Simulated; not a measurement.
## Single-point calculation, with input and output: GaP

GaP (P6₃mc, 4 atoms in the cell), computed with DFT, PBE, plane waves, PAW, no spin polarisation.

The structure derives from a Materials Project entry. The geometry comes from this level: r2SCAN (a point of a series of volumes). Figures and captions count atoms from 1; the log counts them from 0 in places.

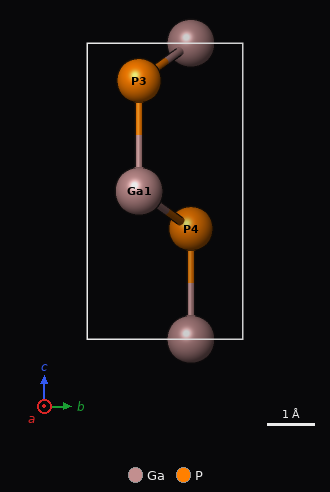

*The structure (ball-and-stick view of the cell of the calculation, along the a axis; atoms are numbered from 1 in the order of the input).*

Near neighbours in the crystal (not all of them lie inside the picture): Ga has 4 P at 2.39 to 2.40 Å; P has 4 Ga at 2.39 to 2.40 Å.

## Input
```yaml
crystal:
  lattice:
    - [3.8926792052, 0.0, 0.0]
    - [-1.9463396026, 3.3711590805, 0.0]
    - [0.0, 0.0, 6.4203524758]
  atoms:
    - { symbol: Ga, position: [0.6666666667, 0.3333333333, 0.5000901737] }
    - { symbol: Ga, position: [0.3333333333, 0.6666666667, 9.01737e-05] }
    - { symbol: P, position: [0.6666666667, 0.3333333333, 0.8739098263] }
    - { symbol: P, position: [0.3333333333, 0.6666666667, 0.3739098263] }
kpoints:
  mp_grid: { grid: [6, 6, 2] }
hamiltonian:
  xc: pbe
scf:
  occupations: { method: fermi_dirac, width: 0.02 }
  n_extra_bands: 5
output:
  forces: true
  stress: true
  eigenvalues: true
basis:
  ecutwfc: 260
```

Hardware: 2 threads of Arm Neoverse N1, 98 GiB of memory available, shared host.

Launched with:
```bash
dft run input.yaml --threads 2 --pin off --max-ram 3686MiB --backend cpu --events-out ev --progress --plain --runs-dir out
```

## Log
```
Warning: basis.ecutwfc = 260 eV is below the records' recommended 420 eV, and the density's cutoff is lower with it unless basis.ecutrho_ratio is high enough to keep the records' density cutoff: compare with a run at a higher cutoff
scf.n_extra_bands = 5 over 18 filled bands (N_el = 36.0): the run solves 23 bands
Engine: dft, aarch64-unknown-linux-gnu
Pseudopotentials: kind: paw
Pseudopotential: Ga, paw, valence charge 13, recommended cutoff 420 eV (normal), Ga.paw
Pseudopotential: P, paw, valence charge 5, recommended cutoff 420 eV (normal), P.paw
Functional definition: PBE
  parameter kappa = 0.804
  parameter beta = 0.06672455060314922
  exchange = pbe_x(kappa = kappa, mu = beta*pi^2/3)
  correlation = pbe_c(beta = beta)
Crystal: 4 atoms, lattice volume = 84.253 Å³
Basis set: ecut = 260 eV, 785 PW (Γ), exchange–correlation on 48×48×72 points (8 copies of the dense FFT grid, shifted against one another)
Bands: 23, of which v1, the nominal top of the filled ones, is band 18 counted from 1 (17 counted from 0)
Symmetry: 12 space group operations
Space group: P63mc (ITA 186), of the structure as read, at distance tolerance 4.4e-5 Å
k-points: 14 of 72
Non-local potential: Ga, projectors of the file, l = 0: 2, l = 1: 2, l = 2: 3, l = 3: 1
Non-local potential: P, projectors of the file, l = 0: 2, l = 1: 2, l = 2: 2
PAW form: soft (Blöchl's): semilocal exchange-correlation on the pseudo side does not see the compensation charge
PAW one-centre angular grid: Ga, 590 points (default); XC on 64 Gauss nodes
PAW one-centre angular grid: P, 110 points (default); XC on 64 Gauss nodes
Initial density: superposition of atomic densities (neutral atoms: chi_scale 0, normalization atom), corrected by the library's trained network
Initial wavefunctions: pseudopotential atomic-orbital guess
Functional: x = pbe(κ = 0.804, μ = 0.2195149727645171), c = pbe(β = 0.06672455060314922)
SCF iter   1: F=—  HF=-9077.360673 eV  |F-HF|=—  |Δ(HF+E_count)|=         —  Δρ=5.26e-3  dr2=1.01e-2  ethr=1.77e-3  ⟨swp⟩=6.6  Hψ=1563  notcnv=0
preconditioner: auto → Resta (q_TF=auto, 2.368 Å⁻¹)  ε∞=3.9  [insulator: Δε(μ)=1.267 eV  Ē_g=14.189 eV  σ=0.020 eV  W_gap=1.00  n_scr=22 (ndim 8)  ℏωp=24.3 eV  f_vac=0.030  D(μ)=0.00/eV (n_scr^D=0)  ε∞_Penn≈3.9]
SCF iter   2: F=—  HF=-9077.188475 eV  |F-HF|=—  |Δ(HF+E_count)|=   1.72e-1  Δρ=9.23e-3  dr2=4.42e-2  ethr=2.80e-5  ⟨swp⟩=4.0  Hψ=1046  notcnv=0  defer=14
SCF iter   3: F=—  HF=-9077.184980 eV  |F-HF|=—  |Δ(HF+E_count)|=   3.50e-3  Δρ=4.29e-3  dr2=8.45e-3  ethr=2.80e-5  ⟨swp⟩=2.9  Hψ=598  notcnv=0  defer=14
SCF iter   4: F=—  HF=-9077.181495 eV  |F-HF|=—  |Δ(HF+E_count)|=   3.49e-3  Δρ=2.82e-4  dr2=3.91e-5  ethr=2.35e-5  ⟨swp⟩=2.1  Hψ=452  notcnv=0  defer=14
SCF iter   5: F=—  HF=-9077.181494 eV  |F-HF|=—  |Δ(HF+E_count)|=   7.69e-7  Δρ=1.07e-4  dr2=4.25e-6  ethr=1.09e-7  ⟨swp⟩=2.0  Hψ=559  notcnv=0  defer=14
SCF iter   6: F=—  HF=-9077.181502 eV  |F-HF|=—  |Δ(HF+E_count)|=   8.33e-6  Δρ=1.17e-5  dr2=1.32e-7  ethr=1.18e-8  ⟨swp⟩=2.0  Hψ=541  notcnv=0  defer=14
SCF iter   7: F=-9077.181502 eV  HF=-9077.181502 eV  |F-HF|=1.96e-8  |Δ(HF+E_count)|=   2.15e-7  Δρ=3.24e-6  dr2=1.30e-8  ethr=2.78e-10  ⟨swp⟩=8.6  Hψ=1387  notcnv=0
SCF 1 converged in 7 iterations: F = -9077.181502 eV  dr2 = 1.30e-8
  greatest PAW one-centre occupation: 0.992 electrons in one spin orbital (limit 2), on the Ga atom at site 1 (counted from 0), in its partial waves of l = 2
SCF converged after 7 iterations
Free energy (F): -9077.181502 eV
Harris-Foulkes:  -9077.181502 eV  (|F-HF|=1.96e-8)
Internal energy: -9077.181502 eV  (E = F + TS)
E sigma→0 (E₀):  -9077.181502 eV
Fermi energy:    7.319134 eV
--- Per-component energies (eV) ---
  E_band       = -146.000691
  E_kinetic    = 370.250145
  E_local      = -4470.765332  (includes V_loc(G=0)·N_el)
  E_nonlocal   = 943.685485
  E_hartree    = 2069.046285
  E_xc         = -259.674854
  E_vxc        = -235.573038  (∫ρ·V_xc dr)
  E_paw        = -5141.532498  (= ΣΔE_a)
  E_vpaw       = -891.653283  (= ΣTr[D̂ρ^β])
  E_aug_tail   = -0.039677  (compensation charges beyond the density's cutoff)
  E_ewald      = -2588.151057
  E_smearing   = -0.000000  (= −TS)
  E_closure    = -0.000000  (closes the sum)
  Σ components = -9077.181502   (vs F -9077.181502, Δ=0.00e0)
--- Forces (eV/Å), atoms counted from 1 ---
  atom   1  Ga     0.00000000     0.00000000    -0.00928120
  atom   2  Ga     0.00000000    -0.00000000    -0.00928120
  atom   3  P     -0.00000000     0.00000000     0.00926509
  atom   4  P      0.00000000    -0.00000000     0.00926509
  max |Σ_I F_I| component: 3.22e-5 eV/Å
--- Stress (GPa, compression-positive) ---
       -0.301349       0.000000       0.000000
        0.000000      -0.301349       0.000000
       -0.000000      -0.000000      -0.575258
  P = ⅓ Tr σ = -0.3927 GPa (-3.927 kbar)
--- Band table (eV; the first three rows and the last of 14) ---
  k-point 0: bands = ["-8.6770", "-8.6048", "-8.5958", "-8.5958", "-8.5926", "-8.5926", "-8.5330", "-8.5330", "-8.5165", "-8.5165", "-5.6017", "-3.7047", "0.1484", "5.4962", "5.4962", "6.4972", "6.6698", "6.6698", "7.9546", "8.2383", "10.3778", "10.3778", "10.7155"]
  k-point 1: bands = ["-8.6556", "-8.6556", "-8.6210", "-8.6210", "-8.6210", "-8.6210", "-8.5548", "-8.5548", "-8.5548", "-8.5548", "-4.8935", "-4.8935", "2.7361", "2.7361", "6.0042", "6.0042", "6.0042", "6.0042", "8.7018", "8.7018", "11.1119", "11.1119", "11.1119"]
  k-point 2: bands = ["-8.6775", "-8.6124", "-8.5981", "-8.5960", "-8.5878", "-8.5869", "-8.5402", "-8.5346", "-8.5307", "-8.5277", "-5.3051", "-3.4630", "0.2870", "3.8095", "4.7690", "5.0193", "6.1420", "6.3374", "8.8654", "9.3197", "10.6067", "10.9433", "11.1194"]
  k-point 13: bands = ["-8.6553", "-8.6553", "-8.5760", "-8.5760", "-8.5730", "-8.5730", "-8.5293", "-8.5293", "-8.5288", "-8.5288", "-3.0039", "-3.0039", "0.1585", "0.1585", "2.9192", "2.9192", "5.0124", "5.0124", "9.1106", "9.1106", "11.5283", "11.5283", "12.8955"]
```

## Key numbers

```csv
quantity,value
outcome,converged
space group (tolerance 0.01 Å),P6₃mc (186)
electrons treated,36
free energy,−9077.1815 eV
Fermi energy,7.319 eV
gap on the k-point mesh,1.28 eV
pressure,−0.39 GPa
largest force (length of the vector),0.009 eV/Å
wall time,1.7 s (CPU time 3 s)
peak memory,0.29 GiB
```

## Remarks

The program warns: the cutoff is below the recommended one.
